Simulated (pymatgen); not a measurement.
# Replacing Fe by In in Cs₂LiFeC₆N₆: what the powder lines tell

Cs₂LiFeC₆N₆, cubic, space group Fm3̄m (No. 225); a = 10.571 Å. Kinematic patterns for Ag Kα radiation (0.5609 Å), with 5 %, 10 % and 50 % of the Fe atoms replaced at random by In. Each pattern is scaled to its strongest line.

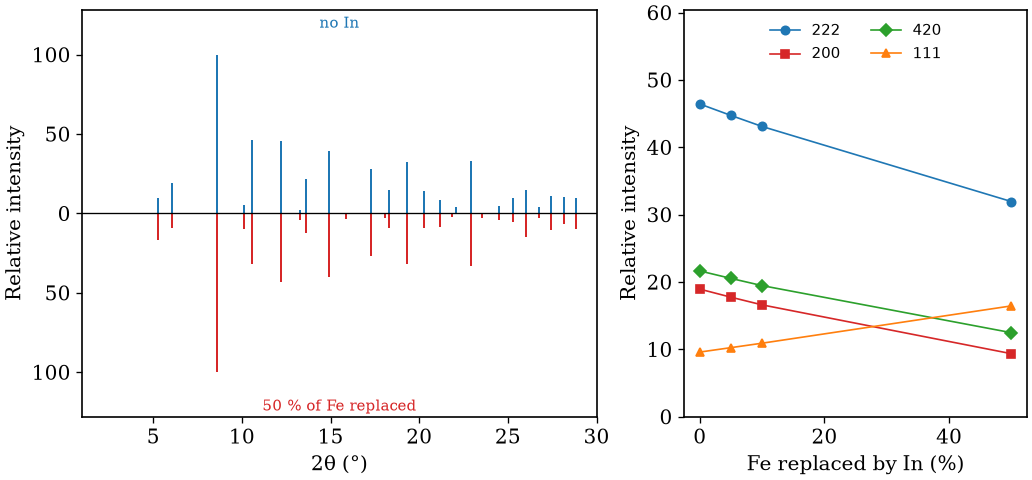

(222) at 10.55° changes most, from 46 % of the strongest line to 32 %. In has 49 electrons, Fe 26, so the site scatters X-rays more strongly, and lines in which it adds to or cancels the other atoms grow or fade. The cell was kept fixed, so the lines stay where they are; in a real solid solution the lattice constants would change too and shift them.

Values given without a source come from calculations.

Measured cost of the runs behind these results (pymatgen, X-ray powder pattern, Cs2LiFeC6N6): 4 runs, 1.6 to 1.7 s each, on 1 thread of Arm Neoverse V2, shared host.
